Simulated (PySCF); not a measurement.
# MgH (SMILES [MgH]): UB3LYP/cc-pVTZ

Aim: the energy change on altering one bond length of MgH at UB3LYP/cc-pVTZ, from 2 runs. Input form: a Python script.

The results are computed with PySCF 2.14.0.

2 further runs of the same task are left out: 2 set aside as unsound or not needed.

## 1. The system as given

The species is MgH (2 atoms), meant as a doublet with charge 0. SMILES: `[MgH]`. The shape is that of a PBE0-D4/def2-TZVP optimisation.

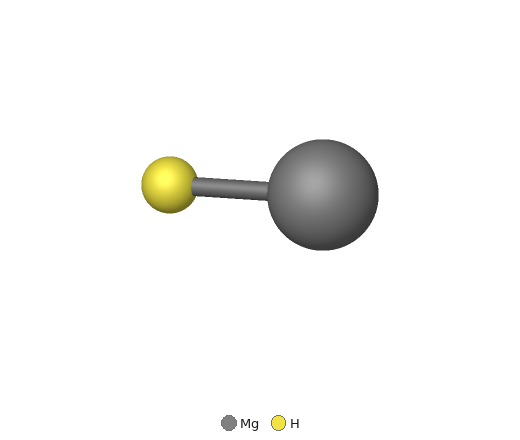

The structure, seen from a chosen angle (magnesium grey, hydrogen yellow).

## 2. The energy at UB3LYP/cc-pVTZ

Input file job.py:

```python
from pyscf import gto, dft

mol = gto.Mole()
mol.atom = '''
Mg  -0.742670   0.243830  -0.385720
H    0.742670  -0.243830   0.385720
'''
mol.verbose = 3
mol.charge = 0
mol.max_memory = 1860
mol.basis = 'cc-pvtz'
mol.spin = 1
mol.build()

myscf = dft.UKS(mol)
myscf.xc = 'b3lyp'
myscf.conv_tol = 1e-10
myscf.grids.level = 5
myscf.kernel()
if not myscf.converged:
    myscf = myscf.newton().run(myscf.mo_coeff, myscf.mo_occ)

energy = myscf.e_tot
print(f'total energy: {energy:.8f} hartree')
```

Command:

```sh
$ OMP_NUM_THREADS=1 python job.py
```

What it wrote:

```text
WARN: HOMO -0.133750896691404 >= LUMO -0.133750896691405

converged SCF energy = -200.652673501715  <S^2> = 0.75472907  2S+1 = 2.0047235
total energy: -200.65267350 hartree
```

Run time: 2.8 s. Hardware: 1 thread of Arm Neoverse V2, shared host; peak memory 0.25 GiB.

## 3. The distorted shape, same level

Input file job.py:

```python
from pyscf import gto, dft

mol = gto.M(
    atom=[
    ('Mg', (-0.965455, 0.316974, -0.501428)),
    ('H', (0.742670, -0.243830, 0.385720)),
],
    verbose=4,
    basis='cc-pvtz',
    spin=1,
    max_memory=1860,
)

mf = dft.UKS(mol)
mf.xc = 'b3lyp'
mf.grids.level = 5
mf.conv_tol = 1e-10
mf.kernel()
if not mf.converged:
    mf = mf.newton().run(mf.mo_coeff, mf.mo_occ)

etot = mf.e_tot
print('Final energy', etot)
```

Command:

```sh
$ OMP_NUM_THREADS=1 python job.py
```

What it wrote:

```text
PySCF version 2.14.0

[INPUT] num. atoms = 2
[INPUT] num. electrons = 13
[INPUT] charge = 0
[INPUT] spin (= nelec alpha-beta = 2S) = 1
[INPUT] symmetry False subgroup None
[INPUT] Mole.unit = angstrom
[INPUT] Symbol           X                Y                Z      unit          X                Y                Z       unit  Magmom
[INPUT]  1 Mg    -0.965455000000   0.316974000000  -0.501428000000 AA   -1.824445535592   0.598994048608  -0.947561591188 Bohr   0.0
[INPUT]  2 H      0.742670000000  -0.243830000000   0.385720000000 AA    1.403442900931  -0.460771920953   0.728905160767 Bohr   0.0

nuclear repulsion = 3.16746109191151
number of shells = 15
number of NR pGTOs = 78
number of NR cGTOs = 48
basis = cc-pvtz
ecp = {}

******** <class 'pyscf.dft.uks.UKS'> ********
method = UKS
initial guess = minao
damping factor = 0
level_shift factor = 0
DIIS = <class 'pyscf.scf.diis.CDIIS'>
diis_start_cycle = 1
diis_space = 8
diis_damp = 0
SCF conv_tol = 1e-10
SCF conv_tol_grad = None
SCF max_cycles = 50
direct_scf = True
direct_scf_tol = 1e-13
number electrons alpha = 7  beta = 6
XC library pyscf.dft.libxc version 7.0.0
    S. Lehtola, C. Steigemann, M. J.T. Oliveira, and M. A.L. Marques.,  SoftwareX 7, 1–5 (2018)
XC functionals = b3lyp
    P. J. Stephens, F. J. Devlin, C. F. Chabalowski, and M. J. Frisch.,  J. Phys. Chem. 98, 11623 (1994)
radial grids:
    Treutler-Ahlrichs [JCP 102, 346 (1995); DOI:10.1063/1.469408] (M4) radial grids

becke partition: Becke, JCP 88, 2547 (1988); DOI:10.1063/1.454033
pruning grids: <function nwchem_prune>
grids dens level: 5
symmetrized grids: False
atomic radii adjust function: <function treutler_atomic_radii_adjust>
small_rho_cutoff = 0
Set gradient conv threshold to 1e-05
tot grids = 65184
init E= -200.568710027853
[... the frontier-level lines of each cycle are left out ...]

cycle= 1 E= -200.629708410718  delta_E= -0.061  |g|= 0.106  |ddm|= 0.642
cycle= 2 E= -200.631444417523  delta_E= -0.00174  |g|= 0.0963  |ddm|= 0.362
cycle= 3 E= -200.645834690553  delta_E= -0.0144  |g|= 0.00875  |ddm|= 0.151
cycle= 4 E= -200.646017649388  delta_E= -0.000183  |g|= 0.00219  |ddm|= 0.0294
cycle= 5 E= -200.646025245183  delta_E= -7.6e-06  |g|= 0.000452  |ddm|= 0.00434
cycle= 6 E= -200.646025737131  delta_E= -4.92e-07  |g|= 0.000155  |ddm|= 0.00133
cycle= 7 E= -200.646025810974  delta_E= -7.38e-08  |g|= 5.15e-05  |ddm|= 0.000511
cycle= 8 E= -200.646025822809  delta_E= -1.18e-08  |g|= 1.07e-05  |ddm|= 0.000242
cycle= 9 E= -200.646025823241  delta_E= -4.32e-10  |g|= 8.98e-07  |ddm|= 4.68e-05
cycle= 10 E= -200.646025823242  delta_E= -1.56e-12  |g|= 1.44e-07  |ddm|= 2.48e-06
Extra cycle  E= -200.646025823242  delta_E= 4.55e-13  |g|= 6.36e-08  |ddm|= 3.64e-07
converged SCF energy = -200.646025823242  <S^2> = 0.7598844  2S+1 = 2.0098601
Final energy -200.64602582324196
```

Wall time 3 s (1 thread of Arm Neoverse V2, shared host); peak memory 0.25 GiB.

## 4. Outcome

At UB3LYP/cc-pVTZ:

```
                                                          quantity          value
                                         first shape: total energy  -200.65267 Eh
                                        first shape: dipole moment         1.30 D
                   first shape: HOMO energy (highest over α and β)       -4.74 eV
                    first shape: LUMO energy (lowest over α and β)       -2.44 eV
                                                 first shape: ⟨S²⟩          0.755
                                     distorted shape: total energy  -200.64603 Eh
                                    distorted shape: dipole moment         1.88 D
               distorted shape: HOMO energy (highest over α and β)       -4.97 eV
                distorted shape: LUMO energy (lowest over α and β)       -2.70 eV
                                             distorted shape: ⟨S²⟩          0.760
energy change with the Mg1–H2 bond stretched from 1.743 to 2.005 Å       0.181 eV
```

In words: With the Mg1–H2 bond stretched from 1.743 to 2.005 Å the energy rises by 0.18 eV (4.2 kcal/mol). The first shape isn't relaxed at this level, so the change isn't measured from a minimum.
